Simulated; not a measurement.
# MgRh: a line through a two-coordinate scan

How does the energy of MgRh (Pm-3m, No. 221; 2 atoms in the cell) vary with equal normal strain along x, y and z, at amplitude of mode 4 (271 cm⁻¹) = −0.041 Å?

Method: DFT PBE, scalar-relativistic, plane waves, PAW.

## (1) The starting structure

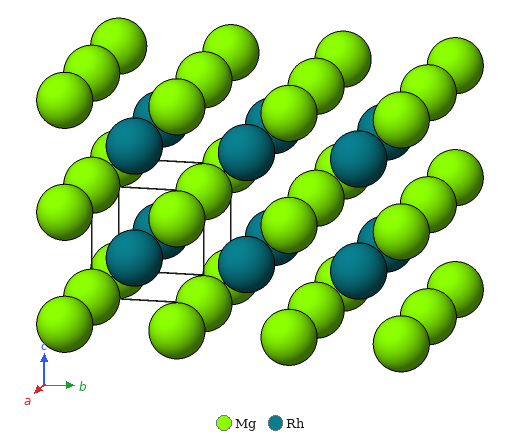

The starting structure, seen slightly off an axis (magnesium green, rhodium blue). 2×3×2 cells are drawn. Atoms on the faces are drawn again on the opposite ones.

As a file:

```cif
data_structure
_symmetry_space_group_name_H-M 'P 1'
_symmetry_Int_Tables_number 1
_cell_length_a 3.1221
_cell_length_b 3.1221
_cell_length_c 3.1221
_cell_angle_alpha 90.000
_cell_angle_beta 90.000
_cell_angle_gamma 90.000
_cell_volume 30.43
loop_
_atom_site_label
_atom_site_type_symbol
_atom_site_fract_x
_atom_site_fract_y
_atom_site_fract_z
_atom_site_occupancy
Mg1 Mg 0.00000 0.00000 0.00000 1
Rh1 Rh 0.50000 0.50000 0.50000 1
```

This cell was relaxed beforehand with the same method: volume 15.22 Å³/atom, gap on the mesh none (metal).

## (2) What is varied

The energy is mapped over a normal mode and a strain (zone-centre modes of the cell shown) (x along [1 0 0], y along [0 1 0], z along [0 0 1] of the conventional cell).

The axes are (1) amplitude of mode 4 (271 cm⁻¹), largest displacement in the unstrained cell: 7 values from −0.122 Å; (2) equal normal strain along x, y and z: 7 values from −2.50 %.

Nothing else is relaxed (the pattern is fixed in fractional coordinates). Energies count from the relaxed high-symmetry cell. Points are written as (first, second).

The modes come from a phonon run on the reference cell, made beforehand.

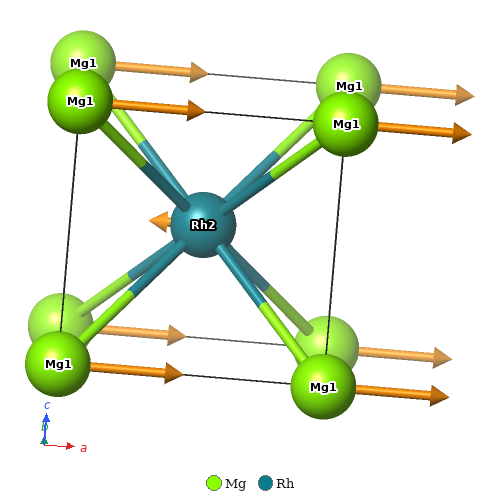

The reference structure; orange arrows give the pattern of the mode.

The patterns, per unit of each coordinate (Å):

| atom | x1 | y1 | z1 |
| --- | --- | --- | --- |
| Mg1 | 1.000 | 0.000 | 0.000 |
| Rh2 | -0.236 | 0.000 | 0.000 |

## (3) Grid point (−0.041 Å, −2.50 %)

input.yaml

```yaml
crystal:
  lattice:
    - [3.0440637589, 0.0, 0.0]
    - [0.0, 3.0440637589, 0.0]
    - [0.0, 0.0, 3.0440637589]
  atoms:
    - { symbol: Mg, position: [-0.0130360279, 0.0, 0.0] }
    - { symbol: Rh, position: [0.5030789479, 0.5, 0.5] }
basis:
  ecutwfc: 520.0
kpoints:
  mp_grid: { grid: [14, 14, 14] }
hamiltonian:
  xc: pbe
  pseudopotentials: { kind: paw }
scf:
  occupations: { method: gaussian, width: 0.15 }
output:
  forces: true
  stress: true
  eigenvalues: true
```

Run with:

```
dft run input.yaml --threads 1 --pin off --max-ram 2048MiB --backend cpu --events-out ev --progress --plain --runs-dir out
```

Log, shortened:

```text
Warning: RAYON_NUM_THREADS=1 ignored (pool sized by the plan → 1); use --threads N
[...]
Pseudopotentials: kind: paw
Pseudopotential: Mg, paw, valence charge 10, recommended cutoff 420 eV (normal), Mg.paw
Pseudopotential: Rh, paw, valence charge 17, recommended cutoff 420 eV (normal), Rh.paw
Functional definition: PBE
[...]
Crystal: 2 atoms, lattice volume = 28.207 Å³
Basis set: ecut = 520 eV, 751 PW (Γ), exchange–correlation on 48×48×48 points (8 copies of the dense FFT grid, shifted against one another)
Bands: 18, of which v1, the nominal top of the filled ones, is band 14 counted from 1 (13 counted from 0)
Symmetry: 8 space group operations
Space group: P4mm (ITA 99), of the structure as read, at distance tolerance 3.0e-5 Å
k-points: 288 of 2744 (time reversal used)
[...]
SCF iter   1: F=—  HF=-8327.498741 eV  |F-HF|=—  |Δ(HF+E_count)|=         —  Δρ=4.46e-3  dr2=8.68e-3  ethr=1.77e-3  ⟨swp⟩=4.9  Hψ=22423  notcnv=0
[...]
SCF iter   6: F=-8327.498730 eV  HF=-8327.498730 eV  |F-HF|=2.54e-9  |Δ(HF+E_count)|=   4.33e-8  Δρ=5.41e-6  dr2=5.06e-9  ethr=3.70e-10  ⟨swp⟩=5.5  Hψ=20653  notcnv=0
[...]
SCF converged after 6 iterations
Free energy (F): -8327.498730 eV
[...]
E sigma→0 (E₀):  -8327.492252 eV
Entropy (-TS):   -0.012956 eV (-6.478 meV/atom)
Fermi energy:    14.889023 eV
[...]
--- Forces (eV/Å), atoms counted from 1 ---
  atom   1  Mg     0.33581611     0.00000000     0.00000000
  atom   2  Rh    -0.33591437     0.00000000     0.00000000
[...]
--- Stress (GPa, compression-positive) ---
       10.423485      -0.000000       0.000000
       -0.000000      10.589255       0.000000
        0.000000       0.000000      10.589255
  P = ⅓ Tr σ = 10.5340 GPa (105.340 kbar)
--- Band table (eV; the first three rows and the last of 288) ---
  k-point 0: bands = ["-62.3999", "-59.0233", "-30.2902", "-30.2902", "-30.2894", "-25.7652", "-25.7650", "-25.7650", "7.6660", "11.7716", "11.7744", "14.6953", "14.6982", "14.6982", "23.5472", "23.5542", "23.5542", "26.7008"]
[...]
```

It took 22 s on 1 thread of Arm Neoverse N1, shared host; peak memory 0.46 GiB.

Energy on the map's scale: 76 meV.

## (4) Changed: mp_grid.shift [0.5, 0.5, 0.5], preconditioner resta, ecutwfc left out

input.yaml, as its differences from that of step 3:

```diff
@@ -8,6 +8,4 @@
     - { symbol: Rh, position: [0.5030789479, 0.5, 0.5] }
-basis:
-  ecutwfc: 520.0
 kpoints:
-  mp_grid: { grid: [14, 14, 14] }
+  mp_grid: { grid: [14, 14, 14], shift: [0.5, 0.5, 0.5] }
 hamiltonian:
@@ -17,5 +15,6 @@
   occupations: { method: gaussian, width: 0.15 }
+  mixing: { preconditioner: resta }
 output:
   forces: true
+  eigenvalues: true
   stress: true
-  eigenvalues: true
```

Run with:

```
dft run input.yaml --threads 1 --pin off --max-ram 2048MiB --backend cpu --events-out ev --progress --plain --runs-dir out
```

Log, shortened:

```text
Warning: RAYON_NUM_THREADS=1 ignored (pool sized by the plan → 1); use --threads N
[...]
[... 4 set-up lines as earlier in the session ...]
[...]
Crystal: 2 atoms, lattice volume = 28.207 Å³
Basis set: ecut = 420 eV, 515 PW (Γ), exchange–correlation on 48×48×48 points (8 copies of the dense FFT grid, shifted against one another)
Bands: 18, of which v1, the nominal top of the filled ones, is band 14 counted from 1 (13 counted from 0)
[... 2 set-up lines as earlier in the session ...]
k-points: 196 of 2744 (time reversal used)
[...]
SCF iter   1: F=—  HF=-8327.496781 eV  |F-HF|=—  |Δ(HF+E_count)|=         —  Δρ=4.20e-3  dr2=7.92e-3  ethr=1.77e-3  ⟨swp⟩=4.9  Hψ=14941  notcnv=0
[...]
SCF iter   6: F=-8327.496826 eV  HF=-8327.496826 eV  |F-HF|=3.04e-9  |Δ(HF+E_count)|=   1.21e-8  Δρ=4.30e-6  dr2=5.18e-9  ethr=3.01e-10  ⟨swp⟩=3.2  Hψ=12145  notcnv=0
[...]
SCF converged after 6 iterations
Free energy (F): -8327.496826 eV
[...]
E sigma→0 (E₀):  -8327.490985 eV
Entropy (-TS):   -0.011683 eV (-5.842 meV/atom)
Fermi energy:    14.927071 eV
[...]
--- Forces (eV/Å), atoms counted from 1 ---
  atom   1  Mg     0.33608270     0.00000000     0.00000000
  atom   2  Rh    -0.33605013     0.00000000     0.00000000
[...]
--- Stress (GPa, compression-positive) ---
       10.450832      -0.000000       0.000000
       -0.000000      10.614539       0.000000
        0.000000       0.000000      10.614539
  P = ⅓ Tr σ = 10.5600 GPa (105.600 kbar)
--- Band table (eV; the first three rows and the last of 196) ---
  k-point 0: bands = ["-62.3984", "-59.0182", "-30.2925", "-30.2924", "-30.2916", "-25.7608", "-25.7603", "-25.7602", "7.7377", "11.7958", "11.7986", "14.6593", "14.6655", "14.6670", "23.3650", "23.3848", "23.5175", "26.9055"]
[...]
```

It took 13 s on 1 thread of Arm Neoverse N1, shared host; peak memory 0.37 GiB.

| run | ending | energy change | pressure (GPa) | gap (eV) | force (eV/Å) | cycles | time |
| --- | --- | --- | --- | --- | --- | --- | --- |
| step 3 | converged | 0 | 10.5 | 0.00 | 0.34 | 6 | 22 s |
| variant | converged | +1.0 meV/atom | 10.6 | 0.00 | 0.34 | 6 | 13 s |

Changing the k-point mesh, mixing and cutoff moves the energy by +1.0 meV/atom. More than one kind of setting changed, and this run alone doesn't tell their shares apart. Cost: 13 s against 22 s.

## (5) Point (−0.041 Å, −1.67 %)

input.yaml, as its differences from that of step 3:

```diff
@@ -2,5 +2,5 @@
   lattice:
-    - [3.0440637589, 0.0, 0.0]
-    - [0.0, 3.0440637589, 0.0]
-    - [0.0, 0.0, 3.0440637589]
+    - [3.0699773273, 0.0, 0.0]
+    - [0.0, 3.0699773273, 0.0]
+    - [0.0, 0.0, 3.0699773273]
   atoms:
```

Run with:

```
dft run input.yaml --threads 1 --pin off --max-ram 2048MiB --backend cpu --events-out ev --progress --plain --runs-dir out
```

Log, shortened:

```text
[...]
SCF converged after 6 iterations
Free energy (F): -8327.537519 eV
[...]
E sigma→0 (E₀):  -8327.530842 eV
Entropy (-TS):   -0.013355 eV (-6.678 meV/atom)
Fermi energy:    14.418535 eV
[...]
--- Forces (eV/Å), atoms counted from 1 ---
  atom   1  Mg     0.31190573     0.00000000     0.00000000
  atom   2  Rh    -0.31201185    -0.00000000     0.00000000
[...]
--- Stress (GPa, compression-positive) ---
        6.561158      -0.000000       0.000000
       -0.000000       6.709142       0.000000
        0.000000       0.000000       6.709142
  P = ⅓ Tr σ = 6.6598 GPa (66.598 kbar)
--- Band table (eV; the first three rows and the last of 288) ---
  k-point 0: bands = ["-62.8464", "-59.5372", "-30.7374", "-30.7374", "-30.7366", "-26.2804", "-26.2802", "-26.2802", "7.3176", "11.4199", "11.4225", "14.2281", "14.2309", "14.2309", "22.9259", "22.9320", "22.9320", "26.0646"]
[...]
```

It took 23 s on 1 thread of Arm Neoverse N1, shared host; peak memory 0.46 GiB.

Energy on the map's scale: 37 meV.

## (6) Grid point (−0.041 Å, −0.83 %)

input.yaml, as its differences from that of step 5:

```diff
@@ -2,5 +2,5 @@
   lattice:
-    - [3.0699773273, 0.0, 0.0]
-    - [0.0, 3.0699773273, 0.0]
-    - [0.0, 0.0, 3.0699773273]
+    - [3.0962031074, 0.0, 0.0]
+    - [0.0, 3.0962031074, 0.0]
+    - [0.0, 0.0, 3.0962031074]
   atoms:
```

Run with:

```
dft run input.yaml --threads 1 --pin off --max-ram 2048MiB --backend cpu --events-out ev --progress --plain --runs-dir out
```

Log, shortened:

```text
[...]
SCF converged after 6 iterations
Free energy (F): -8327.560282 eV
[...]
E sigma→0 (E₀):  -8327.553403 eV
Entropy (-TS):   -0.013757 eV (-6.879 meV/atom)
Fermi energy:    13.959027 eV
[...]
--- Forces (eV/Å), atoms counted from 1 ---
  atom   1  Mg     0.28900278     0.00000000     0.00000000
  atom   2  Rh    -0.28902694    -0.00000000     0.00000000
[...]
--- Stress (GPa, compression-positive) ---
        3.084191      -0.000000       0.000000
       -0.000000       3.215643       0.000000
        0.000000       0.000000       3.215643
  P = ⅓ Tr σ = 3.1718 GPa (31.718 kbar)
--- Band table (eV; the first three rows and the last of 288) ---
  k-point 0: bands = ["-63.2829", "-60.0446", "-31.1745", "-31.1745", "-31.1737", "-26.7889", "-26.7888", "-26.7888", "6.9788", "11.0749", "11.0773", "13.7714", "13.7740", "13.7740", "22.3171", "22.3225", "22.3225", "25.4399"]
[...]
```

Wall time 23 s (1 thread of Arm Neoverse N1, shared host); peak memory 0.47 GiB.

That is 14 meV from the zero.

## (7) Point (−0.041 Å, 0.00 %)

input.yaml, as its differences from that of step 6:

```diff
@@ -2,5 +2,5 @@
   lattice:
-    - [3.0962031074, 0.0, 0.0]
-    - [0.0, 3.0962031074, 0.0]
-    - [0.0, 0.0, 3.0962031074]
+    - [3.1221166758, 0.0, 0.0]
+    - [0.0, 3.1221166758, 0.0]
+    - [0.0, 0.0, 3.1221166758]
   atoms:
```

Run with:

```
dft run input.yaml --threads 1 --pin off --max-ram 2048MiB --backend cpu --events-out ev --progress --plain --runs-dir out
```

Log, shortened:

```text
Warning: RAYON_NUM_THREADS=1 ignored (pool sized by the plan → 1); use --threads N
[...]
[... 4 set-up lines as earlier in the session ...]
[...]
Crystal: 2 atoms, lattice volume = 30.433 Å³
Basis set: ecut = 520 eV, 799 PW (Γ), exchange–correlation on 48×48×48 points (8 copies of the dense FFT grid, shifted against one another)
Bands: 18, of which v1, the nominal top of the filled ones, is band 14 counted from 1 (13 counted from 0)
[... 1 set-up line as earlier in the session ...]
Space group: P4mm (ITA 99), of the structure as read, at distance tolerance 3.1e-5 Å
k-points: 288 of 2744 (time reversal used)
[...]
the search or the solves at the SCF's close seem to have found levels that the self-consistency loop had missed (the run counts 1). By its estimate they hold under 1e-12 electrons; where the run keeps them, the occupations were computed again with them
[...]
SCF converged after 6 iterations
Free energy (F): -8327.567820 eV
[...]
E sigma→0 (E₀):  -8327.560744 eV
Entropy (-TS):   -0.014154 eV (-7.077 meV/atom)
Fermi energy:    13.520678 eV
[...]
--- Forces (eV/Å), atoms counted from 1 ---
  atom   1  Mg     0.26753178     0.00000000     0.00000000
  atom   2  Rh    -0.26753108    -0.00000000     0.00000000
[...]
--- Stress (GPa, compression-positive) ---
        0.033979       0.000000       0.000000
        0.000000       0.150390       0.000000
        0.000000       0.000000       0.150390
  P = ⅓ Tr σ = 0.1116 GPa (1.116 kbar)
--- Band table (eV; the first three rows and the last of 288) ---
  k-point 0: bands = ["-63.6996", "-60.5337", "-31.5917", "-31.5917", "-31.5910", "-27.2790", "-27.2788", "-27.2788", "6.6570", "10.7444", "10.7467", "13.3355", "13.3380", "13.3380", "21.7347", "21.7393", "21.7393", "24.8407"]
[...]
```

Run time: 32 s. Hardware: 1 thread of Arm Neoverse N1, shared host; peak memory 0.48 GiB.

Energy on the map's scale: 7 meV.

[end of part 1 of 2]
